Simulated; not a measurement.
**Single-point calculation of Ba4As2O**

The run: single-point calculation of Ba4As2O (I4/mmm, 7 atoms in the cell). Method and program: DFT, r2SCAN, plane waves, PAW, no spin polarisation.

The structure derives from a Materials Project entry. The geometry comes from this level: r2SCAN. It belongs to a series of runs on one base structure; here: volume +3%. Figures and captions count atoms from 1; the log counts them from 0 in places.

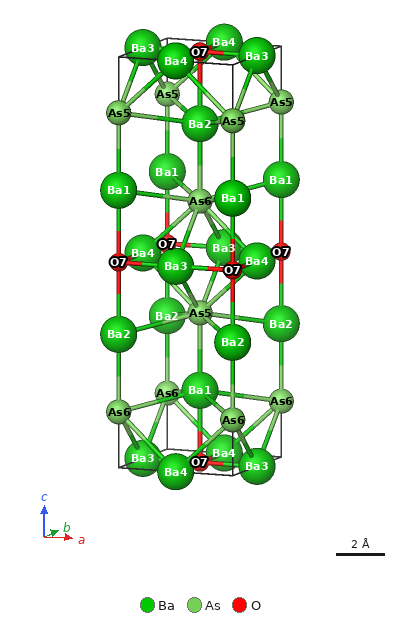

*The input geometry (ball-and-stick view of the cell 2 times as large as that of the calculation, set on its symmetry axes, seen slightly off an axis; atoms are numbered from 1 in the order of the input). An atom can appear more than once, as a periodic image.*

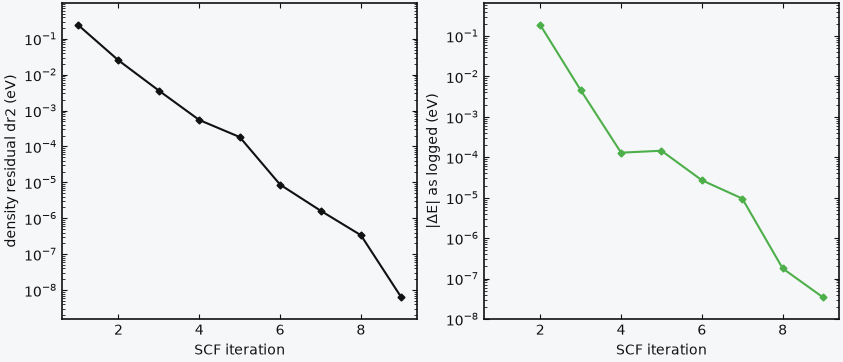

*Convergence of the self-consistent field: density residual dr2 and size of the energy change against the SCF iteration.*

The residual falls at every step.

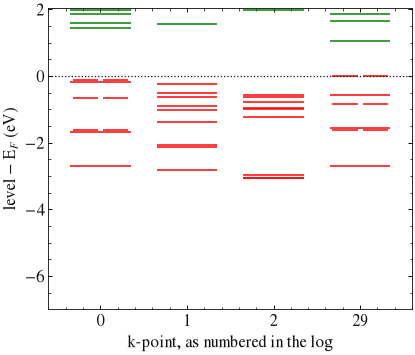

*Kohn–Sham levels near the Fermi level (dotted) at the few k-points that the log prints; levels within 0.02 eV of each other stand side by side.*

Among these points the highest filled and lowest empty levels are 1.04 eV apart, which is the gap on the mesh.

The input that produced these results follows, with the program's output.

**The input**
```yaml
crystal:
  lattice:
    - [-2.6060989063, 2.6060989063, 8.756935916]
    - [2.6060989063, -2.6060989063, 8.756935916]
    - [2.6060989063, 2.6060989063, -8.756935916]
  atoms:
    - { symbol: Ba, position: [0.6753478544, 0.6753478544, 0.0] }
    - { symbol: Ba, position: [0.3246521456, 0.3246521456, 0.0] }
    - { symbol: Ba, position: [0.5, 0.0, 0.5] }
    - { symbol: Ba, position: [0.0, 0.5, 0.5] }
    - { symbol: As, position: [0.864014304, 0.864014304, 0.0] }
    - { symbol: As, position: [0.135985696, 0.135985696, 0.0] }
    - { symbol: O, position: [0.5, 0.5, 0.0] }
kpoints:
  mp_grid: { grid: [6, 6, 6] }
hamiltonian:
  xc: r2scan
scf:
  occupations: { method: fixed }
  n_extra_bands: 5
output:
  forces: true
  stress: true
  eigenvalues: true
```

Launched with:
```bash
dft run input.yaml --threads 2 --pin off --max-ram 3686MiB --backend cpu --events-out ev --progress --plain --runs-dir out
```

**The program's output**
```
basis.fft_grid_basis auto: the FFT boxes are laid along the combinations [[1, 0, 1], [0, 1, 1], [0, 0, 1]] of the cell's own vectors, 5.212, 5.212 and 9.501 Å long. The dense box has 40×40×72 points. Along the cell's own vectors, as sized, it would have 72×72×72, 3.24 times as many. Of the 16 symmetry operations that the crystal satisfies within crystal.symmetry.tolerance (time reversal apart; of a slab, those that keep its plane) the dense box along the cell's own vectors carries 16, and the one as laid loses 12 of those. basis.fft_grid_basis: typed keeps the cell's own vectors: state it where this run's energies or levels are differenced outside the engine with another run's, or held beside a run that keeps those vectors.
scf.n_extra_bands = 5 over 38 filled bands (N_el = 76.0): the run solves 43 bands
Engine: dft, aarch64-unknown-linux-gnu
Pseudopotentials: kind: paw
Pseudopotential: Ba, paw, valence charge 10, recommended cutoff 500 eV (meta_gga), Ba.paw
Pseudopotential: As, paw, valence charge 15, recommended cutoff 500 eV (meta_gga), As.paw
Pseudopotential: O, paw, valence charge 6, recommended cutoff 500 eV (meta_gga), O.paw
Functional definition: r2SCAN
  parameter k0 = 0.174
  parameter k1 = 0.065
  parameter a1 = 4.9479
  exchange = r2scan_x(k0 = k0, k1 = k1, a1 = a1)
  correlation = r2scan_c
Crystal: 7 atoms, lattice volume = 237.900 Å³
Basis set: ecut = 500 eV, 6039 PW (Γ), FFT grids on a1+a3, a2+a3, a3, exchange–correlation on 160×160×288 points (64 copies of the dense FFT grid, shifted against one another)
Bands: 43, of which v1, the nominal top of the filled ones, is band 38 counted from 1 (37 counted from 0)
Symmetry: 16 space group operations
Space group: I4/mmm (ITA 139), of the structure as read, at distance tolerance 6.2e-5 Å
k-points: 30 of 216
Non-local potential: Ba, projectors of the file, l = 0: 3, l = 1: 2, l = 2: 2, l = 3: 2
Non-local potential: As, projectors of the file, l = 0: 2, l = 1: 2, l = 2: 3, l = 3: 1
Non-local potential: O, projectors of the file, l = 0: 2, l = 1: 2, l = 2: 1
PAW form: soft (Blöchl's): semilocal exchange-correlation on the pseudo side does not see the compensation charge
PAW frozen core: Ba, regenerated for the run's functional (the file was generated under x = pbe(κ = 0.804, μ = 0.2195149727645171), c = pbe(β = 0.06672455060314922))
PAW frozen core: As, regenerated for the run's functional (the file was generated under x = pbe(κ = 0.804, μ = 0.2195149727645171), c = pbe(β = 0.06672455060314922))
PAW frozen core: O, regenerated for the run's functional (the file was generated under x = pbe(κ = 0.804, μ = 0.2195149727645171), c = pbe(β = 0.06672455060314922))
PAW one-centre angular grid: Ba, 302 points (default); XC on 160 Gauss nodes
PAW one-centre angular grid: As, 590 points (default); XC on 160 Gauss nodes
PAW one-centre angular grid: O, 302 points (default); XC on 160 Gauss nodes
Initial density: superposition of atomic densities (neutral atoms: chi_scale 0, normalization atom), corrected by the library's trained network
Initial wavefunctions: pseudopotential atomic-orbital guess
Functional: x = r2scan, c = r2scan; τ floored in thin density (d = 2e-4 eV/Å³)
SCF iter   1: F=—  HF=-34165.184028 eV  |F-HF|=—  |Δ(HF+E_count)|=         —  Δρ=6.41e-3  dr2=2.42e-1  dr2_τ=6.48e-2  ethr=1.77e-3  ⟨swp⟩=6.3  Hψ=5262  notcnv=0  defer=82
preconditioner: auto → Resta (q_TF=auto, 2.256 Å⁻¹)  ε∞=3.3  [insulator: Δε(μ)=1.226 eV  Ē_g=10.885 eV  n_scr=50 (ndim 8)  ℏωp=16.3 eV  f_vac=0.009  ε∞_Penn≈3.3]
SCF iter   2: F=—  HF=-34165.370808 eV  |F-HF|=—  |Δ(HF+E_count)|=   1.87e-1  Δρ=2.87e-3  dr2=2.50e-2  dr2_τ=2.85e-3  ethr=3.19e-4  ⟨swp⟩=3.2  Hψ=2406  notcnv=0  defer=89
SCF iter   3: F=—  HF=-34165.366214 eV  |F-HF|=—  |Δ(HF+E_count)|=   4.59e-3  Δρ=1.09e-3  dr2=3.59e-3  dr2_τ=4.01e-4  ethr=3.29e-5  ⟨swp⟩=3.4  Hψ=2266  notcnv=0  defer=90
SCF iter   4: F=—  HF=-34165.366084 eV  |F-HF|=—  |Δ(HF+E_count)|=   1.30e-4  Δρ=6.01e-4  dr2=5.45e-4  dr2_τ=7.61e-5  ethr=4.72e-6  ⟨swp⟩=2.5  Hψ=2055  notcnv=0  defer=91
SCF iter   5: F=—  HF=-34165.366229 eV  |F-HF|=—  |Δ(HF+E_count)|=   1.45e-4  Δρ=2.76e-4  dr2=1.83e-4  dr2_τ=1.92e-5  ethr=7.17e-7  ⟨swp⟩=2.2  Hψ=1985  notcnv=0  defer=90
SCF iter   6: F=—  HF=-34165.366202 eV  |F-HF|=—  |Δ(HF+E_count)|=   2.70e-5  Δρ=6.09e-5  dr2=8.65e-6  dr2_τ=4.13e-7  ethr=2.41e-7  ⟨swp⟩=2.0  Hψ=2305  notcnv=0  defer=84
SCF iter   7: F=—  HF=-34165.366192 eV  |F-HF|=—  |Δ(HF+E_count)|=   9.51e-6  Δρ=2.07e-5  dr2=1.63e-6  dr2_τ=9.62e-8  ethr=1.14e-8  ⟨swp⟩=2.0  Hψ=2008  notcnv=0  defer=71
SCF iter   8: F=—  HF=-34165.366192 eV  |F-HF|=—  |Δ(HF+E_count)|=   1.78e-7  Δρ=9.92e-6  dr2=3.37e-7  dr2_τ=1.20e-8  ethr=2.15e-9  ⟨swp⟩=2.0  Hψ=1511  notcnv=0  defer=71
SCF iter   9: F=-34165.366192 eV  HF=-34165.366192 eV  |F-HF|=1.80e-9  |Δ(HF+E_count)|=   3.42e-8  Δρ=1.33e-6  dr2=6.25e-9  dr2_τ=7.78e-11  ethr=1.32e-10  ⟨swp⟩=16.6  Hψ=7455  notcnv=0
SCF 1 converged in 9 iterations: F = -34165.366192 eV  dr2 = 6.25e-9
  greatest PAW one-centre occupation: 0.999 electrons in one spin orbital (limit 2), on the As atom at site 5 (counted from 0), in its partial waves of l = 2
SCF converged after 9 iterations
Free energy (F): -34165.366192 eV
Harris-Foulkes:  -34165.366192 eV  (|F-HF|=1.80e-9)
Internal energy: -34165.366192 eV  (E = F + TS)
E sigma→0 (E₀):  -34165.366192 eV
Fermi energy:    7.582579 eV
--- Per-component energies (eV) ---
  E_band       = -751.710594
  E_kinetic    = 1056.366044
  E_local      = -6032.115027  (includes V_loc(G=0)·N_el)
  E_nonlocal   = -1069.734775
  E_hartree    = 2927.687088
  E_xc         = -852.284617
  E_vxc        = -866.976146  (∫ρ·V_xc dr)
  E_paw        = -24862.160535  (= ΣΔE_a)
  E_vpaw       = 260.928082  (= ΣTr[D̂ρ^β])
  E_aug_tail   = 0.000998  (compensation charges beyond the density's cutoff)
  E_vtau       = 44.442860  (kinetic-family band-sum trace: ∫τ·v_τ [+ j·A + Jᵃ·Aᵃ] dr)
  E_ewald      = -5330.460275
  E_core_change = -2.665093  (= ΣΔE_core)
  E_smearing   = -0.000000  (= −TS)
  E_closure    = -0.000000  (closes the sum)
  Σ components = -34165.366192   (vs F -34165.366192, Δ=0.00e0)
--- Forces (eV/Å), atoms counted from 1 ---
  atom   1  Ba     0.00000000    -0.00000000    -0.00121784
  atom   2  Ba     0.00000000    -0.00000000     0.00121784
  atom   3  Ba     0.00000000     0.00000000    -0.00000000
  atom   4  Ba     0.00000000     0.00000000     0.00000000
  atom   5  As    -0.00000000     0.00000000     0.01893069
  atom   6  As     0.00000000     0.00000000    -0.01893069
  atom   7  O     -0.00000000     0.00000000    -0.00000000
  max |Σ_I F_I| component: 6.94e-18 eV/Å
--- Stress (GPa, compression-positive) ---
       -1.201375       0.000000       0.000000
        0.000000      -1.201375       0.000000
        0.000000       0.000000      -1.135787
  P = ⅓ Tr σ = -1.1795 GPa (-11.795 kbar)
--- Band table (eV; the first three rows and the last of 30) ---
  k-point 0: bands = ["-26.6402", "-26.6402", "-26.6391", "-26.6391", "-26.6199", "-26.6199", "-26.6199", "-26.6199", "-26.6142", "-26.6142", "-21.2319", "-21.2026", "-20.6266", "-20.3234", "-10.3664", "-6.2489", "-6.1416", "-6.1416", "-6.0510", "-6.0510", "-6.0223", "-5.8291", "-5.8291", "-5.4233", "-5.2362", "-4.9052", "-4.9052", "-1.5306", "-1.1412", "4.8817", "5.8951", "5.9608", "5.9608", "6.9127", "6.9127", "7.3931", "7.4528", "7.4528", "9.0364", "9.1835", "9.4334", "9.5626", "9.6613"]
  k-point 1: bands = ["-26.6402", "-26.6402", "-26.6391", "-26.6391", "-26.6199", "-26.6199", "-26.6199", "-26.6199", "-26.6142", "-26.6142", "-21.2266", "-21.2046", "-20.5868", "-20.3588", "-10.5547", "-6.2614", "-6.1130", "-6.0867", "-6.0085", "-5.9803", "-5.9777", "-5.8203", "-5.6680", "-5.4141", "-5.2616", "-5.0381", "-4.8533", "-1.3767", "-1.1609", "4.7567", "5.4411", "5.5199", "6.1916", "6.5492", "6.6863", "6.9456", "7.0627", "7.3468", "9.1375", "9.7385", "9.7969", "10.1248", "10.3017"]
  k-point 2: bands = ["-26.6402", "-26.6402", "-26.6390", "-26.6390", "-26.6199", "-26.6199", "-26.6199", "-26.6199", "-26.6142", "-26.6142", "-21.2164", "-21.2088", "-20.5046", "-20.4281", "-10.8975", "-6.1926", "-6.1577", "-6.1548", "-6.0192", "-5.9667", "-5.9511", "-5.9510", "-5.3613", "-5.3104", "-5.0580", "-4.8526", "-4.7396", "-1.2873", "-1.1826", "4.5099", "4.5313", "4.6061", "6.3457", "6.5989", "6.6294", "6.8030", "6.9666", "7.0201", "9.5651", "9.7788", "10.3784", "10.5722", "11.1164"]
  k-point 29: bands = ["-26.6402", "-26.6402", "-26.6391", "-26.6391", "-26.6199", "-26.6199", "-26.6199", "-26.6199", "-26.6143", "-26.6142", "-21.2268", "-21.2078", "-20.6265", "-20.3234", "-10.3657", "-6.2488", "-6.1908", "-6.1908", "-5.9407", "-5.9383", "-5.9383", "-5.8919", "-5.8919", "-5.5363", "-5.2361", "-4.9061", "-4.9061", "-1.4164", "-1.1975", "4.8761", "5.9591", "5.9591", "6.0139", "6.7509", "6.7509", "7.0070", "7.5826", "7.5826", "8.6209", "9.2243", "9.4370", "10.1662", "10.4559"]
```

**Results in brief**

- outcome: converged
- space group (tolerance 0.01 Å): I4/mmm (139)
- electrons treated: 76
- free energy: −34165.3662 eV
- Fermi energy: 7.583 eV
- gap on the k-point mesh: 1.04 eV
- pressure: −1.18 GPa
- largest force (length of the vector): 0.019 eV/Å
- hardware: 2 threads of Arm Neoverse V1, 24 GiB of memory available, shared host
- wall time: 26 s (CPU time 51 s)
- peak memory: 1.1 GiB
